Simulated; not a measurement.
# How the valence spectrum of 1T-CdCl₂ monolayer compressed by 2 % changes with photon energy

1T-CdCl₂ monolayer compressed by 2 %; a = 3.773 Å in the plane. Calculated with the PBEsol functional (a plane-wave cutoff of 420 eV and 12 × 12 × 1 k-points). Each shell's density of states is weighted with its atomic cross section and its angular factor (linearly polarised light, analyser at 30°) and broadened (Gaussian of 0.45 eV, Lorentzian of 0.05 eV). Atoms further below the surface count less.

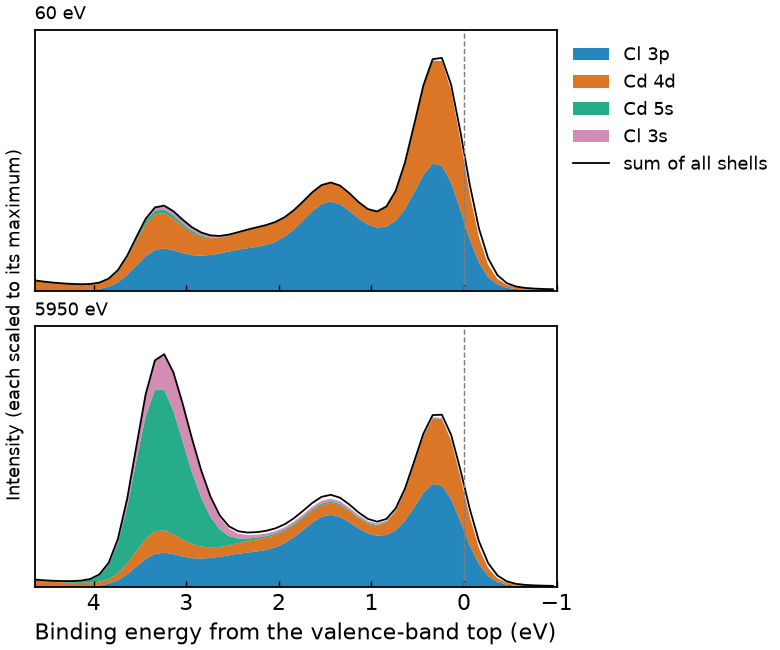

At 60 eV the plotted intensity is mainly Cl 3p (63 %) with Cd 4d (35 %). At 5950 eV the plotted intensity is a mix of Cl 3p (46 %), Cd 5s (24 %) and Cd 4d (20 %). The share of Cd 5s grows the most on going to the higher photon energy. Between 60 and 5950 eV the cross section per electron falls by a factor of 66000 for Cd 4d and of 44000 for Cl 3p. Other strong lines lie outside the plot: Cd 4d at 6.1 eV and Cl 3s at 13.1 eV. Measured levels of such inner shells lie deeper. Spin–orbit coupling, left out here, splits the Cd 4d line.

Measured spectra hold satellites and a background too, and their peaks are shifted by self-energy effects.

Cost of the run (SCF, states at listed k-points and DOS, PBEsol, CdCl2, 3 atoms, k-mesh 12×12×1, cutoff 420 eV): 15 s of wall time on 4 threads of Intel Xeon at 2.50GHz (Skylake/Cascade Lake), shared host.
